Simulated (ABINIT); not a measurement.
## Cs2SnBr6 (Fm-3m): Bethe-Salpeter spectra with ABINIT

Wanted: excitons and ε₂ of Cs2SnBr6 (Fm-3m), with cost.

Program: ABINIT 10.8.3. Level of theory: LDA and many-body steps on it, plane waves. Results are calculated unless marked as measured.

### Step 1. The starting structure

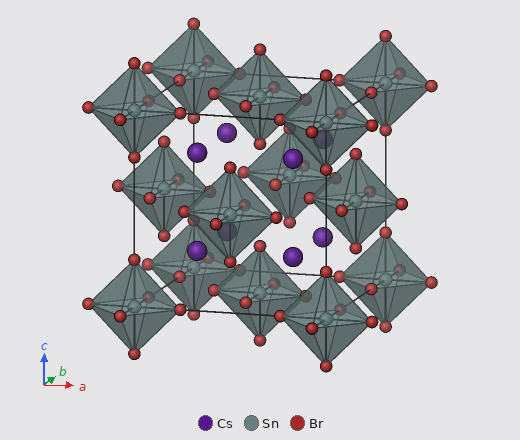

Start, viewed slightly off an axis; caesium purple, tin teal, bromine red. This picture shows the conventional cell, with its axes. Some periodic images of atoms are drawn too.

The cell and positions are those that the Materials Project relaxed with its own functionals (PBE, PBE+U or r2SCAN), kept fixed. Spin-orbit coupling is left out unless a step names it.

### Step 2. Empty states on the mesh, 2×2×2 mesh, 255 bands

This step: ABINIT 10.8.3; DFT, LDA, plane waves, norm-conserving pseudopotentials.

The sums over transitions need many empty states on a uniform mesh; this step solves for them.

Input file run.abi:

```
acell 3*1.0 Angstrom
rprim 
  -0.000000000000 5.493141607300 5.493141607300
  5.493141607300 0.000000000000 5.493141607300
  5.493141607300 5.493141607300 0.000000000000
ntypat 3
znucl 55 50 35
natom 9
typat 1 1 2 3 3 3 3 3 3
xred 
  0.750000000000 0.750000000000 0.750000000000
  0.250000000000 0.250000000000 0.250000000000
  0.000000000000 0.000000000000 0.000000000000
  0.239351610000 0.239351610000 0.760648390000
  0.760648390000 0.760648390000 0.239351610000
  0.760648390000 0.239351610000 0.239351610000
  0.239351610000 0.760648390000 0.239351610000
  0.239351610000 0.760648390000 0.760648390000
  0.760648390000 0.239351610000 0.760648390000
pp_dirpath "pseudos"
pseudos "Cs.upf, Sn.upf, Br.upf"
ecut 38
ngkpt 2 2 2
nshiftk 1
shiftk 0 0 0
kptopt 1
chksymbreak 0
iscf -2
irdden 1
istwfk *1
nband 255
nbdbuf 22
tolwfr 1e-09
nstep 60
prtvol 0
indata_prefix "in"
outdata_prefix "out"
tmpdata_prefix "tmp"
```

Command:

```bash
$ OMP_NUM_THREADS=1 mpirun -n 3 abinit run.abi > log
```

Numbers of over 12 decimals in the logs are rounded to 6 here.

Log:

```text
.Version 10.8.3 of ABINIT. v10.8.2 released Aug 2026.

 Symmetries : space group Fm -3 m (#225); Bravais cF (face-center cubic)
[... echo of the input left out ...]
== DATASET  1 ==================================================================
-   mpi_nproc: 3, omp_nthreads: 1 (-1 if OMP is not activated)

--- !DatasetInfo
iteration_state: {dtset: 1, }
dimensions: {natom: 9, nkpt: 3, mband: 255, nsppol: 1, nspinor: 1, nspden: 1, mpw: 25101, }
cutoff_energies: {ecut:  38.0, pawecutdg:  -1.0, }
[...]
1.23549    1.23604    1.23604    1.23604    1.23986    1.23986    1.24038    1.24038
   1.24038    1.24329    1.24329    1.24329    1.24833    1.24833    1.24833    1.25181
   1.25181    1.26499    1.26499    1.26499    1.26867    1.26867    1.26867
 prteigrs : prtvol=0 or 1, do not print more k-points.

== END DATASET(S) ==============================================================
================================================================================

 -outvars: echo values of variables after computation  --------
            nband         255
             nkpt           3
          spgroup         225
 [... the other variables as echoed above ...]

 Calculation completed.
```

Wall time 9.2 min (3 MPI ranks of Arm Neoverse V1, shared host); peak memory 0.81 GiB.

Numbers from this step:

* gap: 1.216 eV
* k of the valence top: 0, 0, 0
* k of the conduction bottom: 0, 0, 0
* least direct gap: 1.216 eV
* k points computed: 3
* lowest point of the top converged band, above the valence top: 32.44 eV

On this mesh the gap is 1.216 eV.

The density comes from a self-consistent run that is not shown.

### Step 3. Screening, 2×2×2 mesh, 233 bands, screening to 98 eV

The RPA dielectric matrix is built and inverted for each q.

This step: RPA screening on LDA, plane waves, norm-conserving pseudopotentials.

Edit run.abi of step 2 so:

```diff
@@ -27,10 +27,11 @@
 chksymbreak 0
-iscf -2
-irdden 1
 istwfk *1
-nband 255
-nbdbuf 22
-tolwfr 1e-09
-nstep 60
-prtvol 0
+occopt 1
+irdwfk 1
+optdriver 3
+nband 233
+ecuteps 3.6
+inclvkb 2
+awtr 1
+symchi 1
 indata_prefix "in"
```

Command:

```bash
$ OMP_NUM_THREADS=1 mpirun -n 4 abinit run.abi > log
```

Log:

```text
.Version 10.8.3 of ABINIT. v10.8.2 released Aug 2026.

 Symmetries : space group Fm -3 m (#225); Bravais cF (face-center cubic)
[... echo of the input left out ...]
== DATASET  1 ==================================================================
-   mpi_nproc: 4, omp_nthreads: 1 (-1 if OMP is not activated)

--- !DatasetInfo
iteration_state: {dtset: 1, }
dimensions: {natom: 9, nkpt: 3, mband: 233, nsppol: 1, nspinor: 1, nspden: 1, mpw: 25101, }
cutoff_energies: {ecut:  38.0, pawecutdg:  -1.0, }
[...]
--------------------------------------------------------------------------------
[... chi0 elements left out ...]
 For q-point:  0.000010 0.000020 0.000030
  dielectric constant =   3.9130
  dielectric constant without local fields =   4.8555

  Average fulfillment of the sum rule on Im[epsilon] for q-point    1 :     38.71  [%]
[... wings left out ...]
  q-point number  2        q = ( 0.500000, 0.000000, 0.000000) [r.l.u.]
--------------------------------------------------------------------------------
[... chi0 elements left out ...]
  Average fulfillment of the sum rule on Im[epsilon] for q-point    2 :     42.18  [%]

 [... 1 further q-points ...]
```

The job ended after 7.1 min (4 MPI ranks; peak memory 6.2 GiB; 28 min of CPU time).

Numbers from this step:

| Item | Value |
| --- | --- |
| ε∞ with local fields, on this mesh, along the program's q direction | 3.913 |
| the same without local fields | 4.856 |
| plasma frequency | 24.30 eV |
| plane waves in the screening matrix | 725 |

Local fields lower ε∞ by 19 %. On a Γ-centred mesh this coarse the value itself is usually too large, while a short band sum pulls it down.

### Step 4. Self-energy, 2×2×2 mesh, 233 bands, screening to 98 eV

The self-energy is evaluated for the states that the input lists, and the levels follow from it, in one-shot runs by the linearised quasiparticle equation.

This step: G0W0 on LDA, plane waves, norm-conserving pseudopotentials.

Edit run.abi of step 3 so:

```diff
@@ -30,8 +30,15 @@
 irdwfk 1
-optdriver 3
+optdriver 4
 nband 233
+gwcalctyp 0
+ecutsigx 38
+symsigma 1
+nkptgw 1
+kptgw 
+  0.0000000000 0.0000000000 0.0000000000
+bdgw 
+  69 73
 ecuteps 3.6
-inclvkb 2
-awtr 1
-symchi 1
+irdscr 1
+ppmodel 1
 indata_prefix "in"
```

Log:

```text
.Version 10.8.3 of ABINIT. v10.8.2 released Aug 2026.

 Symmetries : space group Fm -3 m (#225); Bravais cF (face-center cubic)
[... echo of the input left out ...]
== DATASET  1 ==================================================================
-   mpi_nproc: 4, omp_nthreads: 1 (-1 if OMP is not activated)

--- !DatasetInfo
iteration_state: {dtset: 1, }
dimensions: {natom: 9, nkpt: 3, mband: 233, nsppol: 1, nspinor: 1, nspden: 1, mpw: 25101, }
cutoff_energies: {ecut:  38.0, pawecutdg:  -1.0, }
[...]
71   0.544 -15.192 -19.819   2.929   0.809  -0.236 -16.566  -1.374  -0.830
       72   1.760 -13.615 -10.647  -1.543   0.827  -0.210 -12.437   1.177   2.937
       73   5.231  -8.087  -3.844  -2.890   0.857  -0.166  -6.926   1.160   6.391

== END DATASET(S) ==============================================================
================================================================================

 -outvars: echo values of variables after computation  --------
           etotal      0.0000000000E+00
            nband         233
             nkpt           3
          spgroup         225
 [... the other variables as echoed above ...]

 Calculation completed.
```

The job ended after 33 s (4 MPI ranks; peak memory 4.3 GiB; 2.2 min of CPU time).

Numbers from this step:

```yaml
g0w0_gap_on_the_points_computed: 3.767 eV
starting_gap_on_the_mesh: 1.216 eV
k_of_the_valence_top: 0, 0, 0
k_of_the_conduction_bottom: 0, 0, 0
least_direct_g0w0_gap_on_the_computed_points: 3.767 eV
```

The gap on the mesh goes from 1.22 eV to 3.77 eV, a correction of +2.55 eV.

The gap opens by 2.551 eV; the next steps shift the empty bands rigidly by 2.551 eV.

### Step 5. Excitons

Optical absorption needs the electron-hole interaction, solved here in a basis of vertical transitions on the mesh.

This step: Bethe-Salpeter equation on LDA with a scissors shift, plane waves, norm-conserving pseudopotentials.

Edit run.abi of step 4 so:

```diff
@@ -30,15 +30,17 @@
 irdwfk 1
-optdriver 4
-nband 233
-gwcalctyp 0
-ecutsigx 38
-symsigma 1
-nkptgw 1
-kptgw 
-  0.0000000000 0.0000000000 0.0000000000
-bdgw 
-  69 73
+optdriver 99
+bs_calctype 1
+mbpt_sciss 2.551 eV
+bs_loband 55
+nband 79
+bs_exchange_term 1
+bs_coulomb_term 11
+bs_coupling 0
+bs_algorithm 1
+bs_freq_mesh 0 10 0.1 eV
+zcut 0.15 eV
 ecuteps 3.6
+ecutwfn 19
+inclvkb 2
 irdscr 1
-ppmodel 1
 indata_prefix "in"
```

Log:

```text
.Version 10.8.3 of ABINIT. v10.8.2 released Aug 2026.

 Symmetries : space group Fm -3 m (#225); Bravais cF (face-center cubic)
[... echo of the input left out ...]
== DATASET  1 ==================================================================
-   mpi_nproc: 4, omp_nthreads: 1 (-1 if OMP is not activated)

--- !DatasetInfo
iteration_state: {dtset: 1, }
dimensions: {natom: 9, nkpt: 3, mband: 79, nsppol: 1, nspinor: 1, nspden: 1, mpw: 8904, }
cutoff_energies: {ecut:  19.0, pawecutdg:  -1.0, }
electrons: {nelect:   1.42000000E+02, charge:   0.00000000E+00, occopt:   1.00000000E+00, tsmear:   1.00000000E-02, }

 Exciton: Calculation of dielectric properties by solving the Bethe-Salpeter equation
 in frequency domain and reciprocal space on a transitions basis set.
 Based on a program developed by L. Reining, V. Olevano, F. Sottile,
 S. Albrecht, and G. Onida. Incorporated in ABINIT by M. Giantomassi.

.Using double precision arithmetic ; gwpc =  8

[... cell and pseudopotentials left out ...]
--------------------------------------------------------------------------------

 ==== K-mesh for the wavefunctions ====
 Number of points in the irreducible wedge :     3
[... list of points left out ...]
 Together with 48 symmetry operations and time-reversal symmetry
 yields     8 points in the full Brillouin Zone.

 ==== Q-mesh for the screening function ====
 Number of points in the irreducible wedge :     3
[... list of points left out ...]
 Together with 48 symmetry operations and time-reversal symmetry
 yields     8 points in the full Brillouin Zone.

 vcoul_init : cutoff-mode = AUXILIARY_FUNCTION
 q-points for optical limit:   1
     1)      0.000010    0.000020    0.000030
 setmesh: FFT mesh size selected  =    45x   45x   45
          total number of points  =        91125

 ==== Fundamental parameters for the solution of the Bethe-Salpeter equation: ====
 Algorithm: Direct diagonalization.
 Dimension of the v, W matrices,  npweps  = 725
 Cutoff for the wavefunctions,    npwwfn  = 8801
 Number of k-points in the IBZ,   nkibz   = 3
 Highest empty band included,     nband   = 79
 === Spin UP ===
 Number of resonant transitions          1088
 Lowest occupied state                   55
 Highest occupied state                  71
 Lowest unoccupied state                 72
 Highest unoccupied state                79
 Minimum frequency [eV]           Emin    =   0.00
 Maximum frequency [eV]           Emax    =  10.00
 Frequency step [eV]              dE      =   0.10
 Lorentzian broadening [eV]       eta     =   0.15
 RPA L0 with KS energies and KS wavefunctions
 Scissors operator energy [eV] =          2.55
 Local fields effects (v term) included
 Excitonic effects (W term) included
 Full W_GG' included
 W is read from an external SCR file
 Resonant-only calculation (Hermitian case)

 Calculating epsilon_Macro(q-->0,w), along the following directions:
 q = (  1.907696  0.000000  0.000000) [r.l.u.]
 q = (  0.000000  1.907696  0.000000) [r.l.u.]
 q = (  0.000000  0.000000  1.907696) [r.l.u.]
 q = ( -0.000000  1.652113  1.652113) [r.l.u.]
 q = (  1.652113  0.000000  1.652113) [r.l.u.]
 q = (  1.652113  1.652113  0.000000) [r.l.u.]
 Number of electrons calculated from density =  141.1083; Expected =  142.0000
 average of density, n =  0.063076
 r_s =    1.5584
 omega_plasma =   24.2263 [eV]

. Writing resonant excitonic Hamiltonian on file out_BSR; file size=   0.01 [Gb].
 Direct diagonalization of the resonant excitonic Hamiltonian, Matrix size= 1088
. Using LAPACK sequential version.
 Excitonic eigenvalues in eV up to n=   32
   3.01370   3.01911   3.02245   3.47660   3.47879   3.48343   3.71377   3.71558
   3.71830   3.86139   3.86816   3.87052   3.87630   3.91977   4.25035   4.25745
   4.27562   4.28558   4.28573   4.30252   4.31301   4.31837   4.32627   4.32646
   4.33181   4.33597   4.33614   4.36500   4.36853   4.37676   4.39684   4.39873

 First excitonic eigenvalue=    3.01 [eV]
 Last  excitonic eigenvalue=   13.48 [eV]

 GW  direct gap       3.77  0.00 [eV]
 EXC direct gap       3.01  0.00 [eV]
 EXC binding energy   0.75  0.00 [eV]

 Excitonic eigenvalues up to the GW energy gap [eV]
  1 (  3.01  0.00)
  2 (  3.02  0.00)
  3 (  3.02  0.00)
  4 (  3.48  0.00)
  5 (  3.48  0.00)
  6 (  3.48  0.00)
  7 (  3.71  0.00)
  8 (  3.72  0.00)
  9 (  3.72  0.00)

 Macroscopic dielectric function:
 omega [eV] <KS_RPA_nlf>  <GW_RPA_nlf>  <BSE>
   0.0000   3.6036   0.0000   2.5694   0.0000   2.7261   0.0000
   0.1000   3.6068   0.0100   2.5698   0.0011   2.7266   0.0017
   0.2000   3.6166   0.0203   2.5709   0.0022   2.7283   0.0033
   0.3000   3.6333   0.0314   2.5727   0.0033   2.7311   0.0050
   0.4000   3.6574   0.0436   2.5752   0.0044   2.7350   0.0068
   0.5000   3.6900   0.0578   2.5785   0.0055   2.7400   0.0085
   0.6000   3.7322   0.0746   2.5826   0.0067   2.7463   0.0104
   0.7000   3.7861   0.0954   2.5874   0.0079   2.7538   0.0123
   0.8000   3.8545   0.1223   2.5930   0.0091   2.7626   0.0143
   0.9000   3.9413   0.1586   2.5995   0.0103   2.7728   0.0164

 Writing KS-RPA macroscopic dielectric function without local fields to file: out_RPA_NLF_MDF
 Writing GW-RPA macroscopic dielectric function without local fields to file: out_GW_NLF_MDF
 Writing EXC Macroscopic dielectric function to file: out_EXC_MDF

== END DATASET(S) ==============================================================
================================================================================

 -outvars: echo values of variables after computation  --------
           etotal      0.0000000000E+00
            nband          79
             nkpt           3
          spgroup         225
 [... the other variables as echoed above ...]

 Calculation completed.
```

Elapsed: 4.1 min, on 4 MPI ranks; peak memory 1.6 GiB; 17 min of CPU time.

This step gave:

| Quantity | Value |
| --- | --- |
| direct gap of the transition levels | 3.767 eV |
| transitions in the window | 1088 |
| first strong exciton (over a fiftieth of the strongest listed) | 3.477 eV |
| lowest state | 3.014 eV |
| binding of the lowest state below the direct gap | 0.7533 eV |
| Coulomb term of one mesh cell | 0.7550 eV |

The binding is 1.00 times the screened Coulomb term of one mesh cell (0.76 eV), so it is not shown settled.

The lowest state lies at 3.014 eV, 0.753 eV under the direct gap.

Lines within 3 meV are set at the lowest of them, and the highest group, which the list may cut short, is left out; lines within 3 meV are set at the lowest of them, and the highest group, which the list may cut short, is left out. Lines of the exciton spectrum (strongest = 100):

```csv
position (eV),lines merged,"oscillator strength, relative"
3.014,1,0.4
3.019,1,0.1
3.022,1,0.3
3.477,2,100
3.483,1,49
3.714,3,0.0
3.861,1,0.4
3.868,2,0.6
3.876,1,0.0
3.920,1,0.0
```

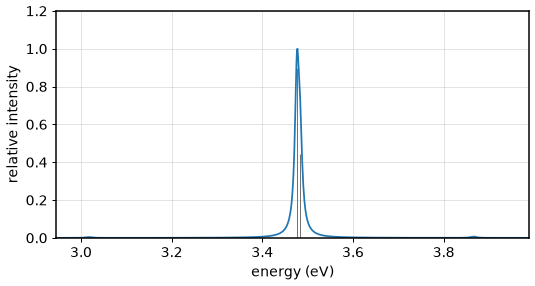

The exciton spectrum, broadened with Lorentzians of width 0.011 eV; bars mark the lines.

The ε₂ has structure finer than the step of the table below, so its rows give means over 0.5 eV, whole bins alone (the curve runs from 0 to 10 eV). Peaks (eV: height): BSE 3.50: 4.28, 6.80: 5.45, 7.50: 5.42, 8.30: 4.37, 9.60: 4.09; no electron-hole interaction 4.20: 3.54, 5.10: 1.97, 7.50: 7.15, 8.30: 4.73, 9.00: 7.21; Kohn-Sham, no shift 1.60: 3.45, 2.50: 1.90, 4.90: 6.94, 5.80: 4.61, 6.50: 7.07, 7.40: 4.10.

Mean over the three Cartesian directions of q; broadening 0.15 eV; transition window only. Limits: finite bands, cutoff and mesh; no spin-orbit coupling; coarse k mesh; exciton not shown settled in the k mesh. ε₂ against photon energy; means over each step:

```csv
photon energy (eV),BSE,no electron-hole interaction,"Kohn-Sham, no shift"
0.5,0.00860,0.00557,0.0613
1.0,0.0189,0.0117,0.249
1.5,0.0336,0.0194,1.97
2.0,0.0605,0.0303,0.961
2.5,0.131,0.0486,1.31
3.0,0.564,0.0882,0.799
3.5,2.66,0.235,0.358
4.0,0.638,1.77,0.680
4.5,0.399,1.17,1.86
5.0,0.678,1.28,5.40
5.5,0.606,0.867,3.71
6.0,0.875,0.383,3.49
6.5,3.41,0.589,5.17
7.0,3.80,1.67,3.32
7.5,4.22,5.31,3.68
8.0,3.64,3.68,2.02
8.5,3.88,3.57,0.649
9.0,2.37,5.16,0.349
9.5,3.38,3.37,0.235
```

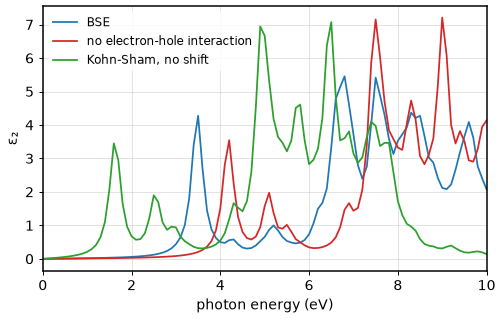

ε₂ against photon energy.

### Step 6. Triplet (no exchange term)

Edit run.abi of step 5 so:

```diff
@@ -33,5 +33,5 @@
 mbpt_sciss 2.551 eV
-bs_loband 55
-nband 79
-bs_exchange_term 1
+bs_loband 56
+nband 73
+bs_exchange_term 0
 bs_coulomb_term 11
@@ -39,3 +39,3 @@
 bs_algorithm 1
-bs_freq_mesh 0 10 0.1 eV
+bs_freq_mesh 0 8 0.05 eV
 zcut 0.15 eV
```

Log:

```text
.Version 10.8.3 of ABINIT. v10.8.2 released Aug 2026.

 Symmetries : space group Fm -3 m (#225); Bravais cF (face-center cubic)
[... echo of the input left out ...]
== DATASET  1 ==================================================================
-   mpi_nproc: 4, omp_nthreads: 1 (-1 if OMP is not activated)

--- !DatasetInfo
iteration_state: {dtset: 1, }
dimensions: {natom: 9, nkpt: 3, mband: 73, nsppol: 1, nspinor: 1, nspden: 1, mpw: 8904, }
cutoff_energies: {ecut:  19.0, pawecutdg:  -1.0, }
electrons: {nelect:   1.42000000E+02, charge:   0.00000000E+00, occopt:   1.00000000E+00, tsmear:   1.00000000E-02, }

 Exciton: Calculation of dielectric properties by solving the Bethe-Salpeter equation
 in frequency domain and reciprocal space on a transitions basis set.
 Based on a program developed by L. Reining, V. Olevano, F. Sottile,
 S. Albrecht, and G. Onida. Incorporated in ABINIT by M. Giantomassi.

.Using double precision arithmetic ; gwpc =  8

[... cell and pseudopotentials left out ...]
--------------------------------------------------------------------------------

 ==== K-mesh for the wavefunctions ====
 Number of points in the irreducible wedge :     3
[... list of points left out ...]
 Together with 48 symmetry operations and time-reversal symmetry
 yields     8 points in the full Brillouin Zone.

 ==== Q-mesh for the screening function ====
 Number of points in the irreducible wedge :     3
[... list of points left out ...]
 Together with 48 symmetry operations and time-reversal symmetry
 yields     8 points in the full Brillouin Zone.

 vcoul_init : cutoff-mode = AUXILIARY_FUNCTION
 q-points for optical limit:   1
     1)      0.000010    0.000020    0.000030
 setmesh: FFT mesh size selected  =    45x   45x   45
[...]
average of density, n =  0.063076
 r_s =    1.5584
 omega_plasma =   24.2263 [eV]

. Writing resonant excitonic Hamiltonian on file out_BSR; file size=   0.00 [Gb].
 Direct diagonalization of the resonant excitonic Hamiltonian, Matrix size= 256
. Using LAPACK sequential version.
 Excitonic eigenvalues in eV up to n=   32
   2.94444   2.95046   2.95266   3.33860   3.34162   3.34774   3.48615   3.49880
   3.62908   3.63161   3.63361   3.80529   3.81186   3.84008   4.14742   4.16611
   4.17291   4.19084   4.20195   4.27775   4.29459   4.31449   4.32138   4.32238
   4.32263   4.32854   4.33088   4.33580   4.33588   4.34278   4.39440   4.39849

 First excitonic eigenvalue=    2.94 [eV]
 Last  excitonic eigenvalue=   10.76 [eV]

 GW  direct gap       3.77  0.00 [eV]
 EXC direct gap       2.94  0.00 [eV]
 EXC binding energy   0.82  0.00 [eV]

 Excitonic eigenvalues up to the GW energy gap [eV]
  1 (  2.94  0.00)
  2 (  2.95  0.00)
  3 (  2.95  0.00)
[...]
10 (  3.63  0.00)
 11 (  3.63  0.00)

 Macroscopic dielectric function:
 omega [eV] <KS_RPA_nlf>  <GW_RPA_nlf>  <BSE>
   0.0000   2.6153   0.0000   1.8602   0.0000   2.0854   0.0000
   0.0500   2.6160   0.0046   1.8602   0.0004   2.0856   0.0009
   0.1000   2.6182   0.0092   1.8604   0.0008   2.0860   0.0018
[...]
0.4000   2.6652   0.0407   1.8646   0.0033   2.0951   0.0074
   0.4500   2.6793   0.0471   1.8657   0.0038   2.0977   0.0084

 Writing KS-RPA macroscopic dielectric function without local fields to file: out_RPA_NLF_MDF
 Writing GW-RPA macroscopic dielectric function without local fields to file: out_GW_NLF_MDF
 Writing EXC Macroscopic dielectric function to file: out_EXC_MDF

== END DATASET(S) ==============================================================
================================================================================

 -outvars: echo values of variables after computation  --------
           etotal      0.0000000000E+00
            nband          73
             nkpt           3
          spgroup         225
 [... the other variables as echoed above ...]

 Calculation completed.
```

Elapsed: 38 s, on 4 MPI ranks; peak memory 1.7 GiB; 2.6 min of CPU time.

The lowest triplet lies at 2.944 eV; without spin-orbit coupling triplets are dark, so no spectrum is read.

(Part 1 of 2 ends here.)

[Paths, hosts, dates, memory and timing lines, banners, echoed tables and standing remarks are left out of the program output.]

[Logs are printed without paths, hosts, clocks, repeated set-up lines and the standing remarks that a program may print on its own settings, such as how far it seeks lower states.]

[Runs of the session that timed out or met a known fault of the program may be left out.]

[Hosts, paths, dates, database ids (printed as entryN), source tags and the programs' standing remarks are cut or masked in the printed files.]

[G0W0 gaps are taken among the corrected bands and points alone; a level outside them can change the order at an edge.]

[Where the unnamed code stands beside ABINIT at settings called matched, ABINIT's density can come from a denser mesh and the files from another edition; pairs whose starting gaps differed by over 0.03 eV were left out, so agreement reads better than it is.]
